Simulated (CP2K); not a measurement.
## Energy of LaS along an even scaling of the cell

System: LaS (Fm-3m, 2 atoms in the cell).
Method: Kohn-Sham DFT of a periodic cell, LDA, GTH-PADE with UZH-TZVP basis, no spin polarisation (CP2K 2026.2).

The 6 runs differ only in the geometry, by an even scaling of the cell at fixed fractional positions. The structure derives from an entry of the Crystallography Open Database.

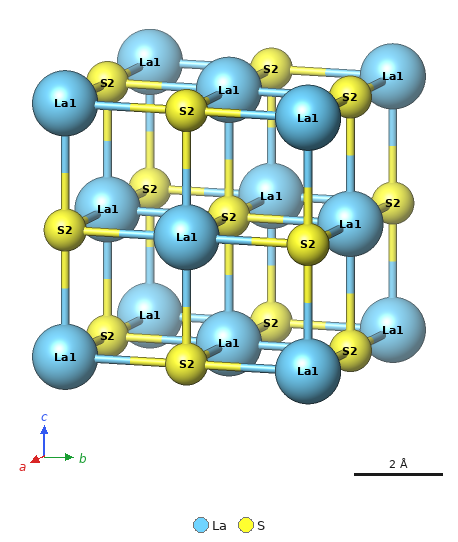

Figure 1. The structure of run 4 (ball-and-stick view of the cell 4 times as large as that of the calculation, set on its symmetry axes, seen slightly off an axis; atoms are numbered from 1 in the order of the input). An atom can appear more than once, as a periodic image.

**Input of run 4**
```
&GLOBAL
  PROJECT las_eos
  RUN_TYPE ENERGY_FORCE
  PRINT_LEVEL LOW
&END GLOBAL
&FORCE_EVAL
  METHOD QS
  STRESS_TENSOR ANALYTICAL
  &DFT
    BASIS_SET_FILE_NAME BASIS_MOLOPT_UCL
    BASIS_SET_FILE_NAME BASIS_MOLOPT_UZH
    POTENTIAL_FILE_NAME GTH_POTENTIALS
    WFN_RESTART_FILE_NAME previous-RESTART.kp
    &MGRID
      CUTOFF 450
      REL_CUTOFF 60
      NGRIDS 5
    &END MGRID
    &QS
      METHOD GPW
      EPS_DEFAULT 1.0E-9
    &END QS
    &KPOINTS
      SCHEME MONKHORST-PACK 8 8 8
      GAMMA_CENTERED T
      SYMMETRY T
      SYMMETRY_BACKEND SPGLIB
    &END KPOINTS
    &SCF
      SCF_GUESS RESTART
      EPS_SCF 1.0E-6
      MAX_SCF 100
      ADDED_MOS 15
      CHOLESKY OFF
      EPS_EIGVAL 1.0E-7
      &DIAGONALIZATION ON
        ALGORITHM STANDARD
      &END DIAGONALIZATION
      &MIXING ON
        METHOD BROYDEN_MIXING
        ALPHA 0.4
        BETA 1.5
        NBUFFER 8
      &END MIXING
      &SMEAR ON
        METHOD FERMI_DIRAC
        ELECTRONIC_TEMPERATURE [K] 1160.452
      &END SMEAR
    &END SCF
    &XC
      &XC_FUNCTIONAL
        &LDA_X
        &END LDA_X
        &LDA_C_PW
        &END LDA_C_PW
      &END XC_FUNCTIONAL
    &END XC
    &PRINT
      &KPOINTS ON
      &END KPOINTS
      &MULLIKEN ON
      &END MULLIKEN
      &MO ON
        ENERGIES T
        OCCUPATION_NUMBERS T
        &EACH
          QS_SCF 0
        &END EACH
        ADD_LAST NUMERIC
      &END MO
    &END PRINT
  &END DFT
  &SUBSYS
    &CELL
      A 4.1668171616 0.0000000000 0.0000000000
      B 2.0834085807 3.6085695148 0.0000000000
      C 2.0834085807 1.2028565049 3.4021919657
      PERIODIC XYZ
    &END CELL
    &COORD
      SCALED
      La  0.0000000000 0.0000000000 0.0000000000
      S   0.5000000000 0.5000000000 0.5000000000
    &END COORD
    &KIND La
      BASIS_SET TZVP-MOLOPT-SR-GTH-q11
      POTENTIAL GTH-PADE-q11
    &END KIND
    &KIND S
      BASIS_SET TZVP-MOLOPT-PBE-GTH-q6
      POTENTIAL GTH-PADE-q6
    &END KIND
    &PRINT
      &ATOMIC_COORDINATES ON
      &END ATOMIC_COORDINATES
      &CELL ON
      &END CELL
    &END PRINT
  &END SUBSYS
  &PRINT
    &FORCES ON
    &END FORCES
    &STRESS_TENSOR ON
    &END STRESS_TENSOR
  &END PRINT
&END FORCE_EVAL
```

Command:
```bash
OMP_NUM_THREADS=1 cp2k.psmp -i las_eos.inp -o las_eos.out
```

Lattice vectors (Å) and fractional positions of run 4:
```
   4.166817    0.000000    0.000000
   2.083409    3.608570    0.000000
   2.083409    1.202857    3.402192
La  0.000000  0.000000  0.000000
S   0.500000  0.500000  0.500000
```

Run 5 differs from it as follows:
```diff
-      A 4.1668171616 0.0000000000 0.0000000000
-      B 2.0834085807 3.6085695148 0.0000000000
-      C 2.0834085807 1.2028565049 3.4021919657
+      A 4.1938751740 0.0000000000 0.0000000000
+      B 2.0969375870 3.6320024410 0.0000000000
+      C 2.0969375870 1.2106674803 3.4242847404
```

**Results, with one run withheld**

```tsv
run	volume per atom (Å³)	free energy per atom, from the lowest run given (meV)	pressure (GPa)
1	23.572	4.60	2.57
2	24.074	0.00	0.41
3	24.575	1.76	−1.51
4	25.578	21.74	−4.75
5	26.080	?	?
6	26.581	59.84	−7.32
```

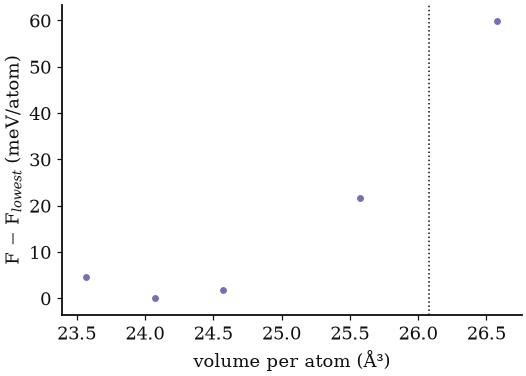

Figure 2. Free energy per atom of the runs given; the dotted line marks run 5.

Estimate the energy of run 5 from the others.

A cubic polynomial in V^(−2/3) (the Birch–Murnaghan form), fitted to the 5 runs given, misses them by at most 0.01 meV per atom. With x = V^(−2/3) − 0.11747 Å⁻², it reads F = 4.9998 − 4809.4 x + 1.1202e+06 x² + 2.5971e+06 x³ (meV per atom). At run 5 it gives 38.79 meV per atom, and the run itself gives 38.78. The slope of the fit gives a pressure −dF/dV of −6.11 GPa there, and the run prints −6.11 GPa. The fit has its minimum at 24.177 Å³ per atom, where V d²F/dV² gives 95.8 GPa: the bulk modulus at this level, since symmetry fixes the shape and the positions.

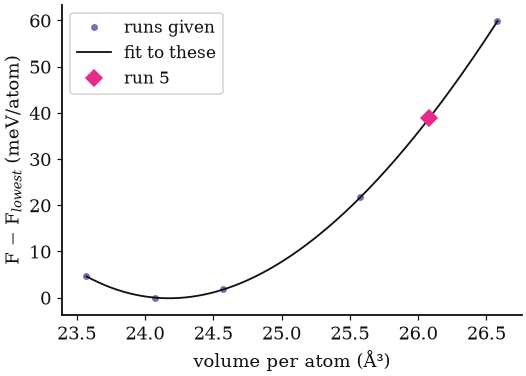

Figure 3. The fit and the withheld run.

**Some lines of the output (run 5)**
```
[...]
 CELL| Volume [angstrom^3]:                                            52.159270
 CELL_REF| Volume [angstrom^3]:                                        52.159270
                        Smear method:                                FERMI_DIRAC
  Step     Update method      Time    Convergence         Total energy    Change
  Fermi energy:                                                 0.33882289572899
  Total energy:                                               -42.14762280329957
  Total energy (extrapolated to T->0):                        -42.14696340476679
 MO| E(Fermi):            0.338823 a.u.          9.219840 eV
```

Notes: The cell holds an odd number of electrons but the run has no spin polarisation, so a band is left half filled.

Cost: 6 timed runs behind this (LDA single point; inputs of 2 atoms) took 71 to 80 s of wall time each (median 76 s), on one thread of Arm Neoverse V1. The hosts were shared with other jobs, which can slow a run.
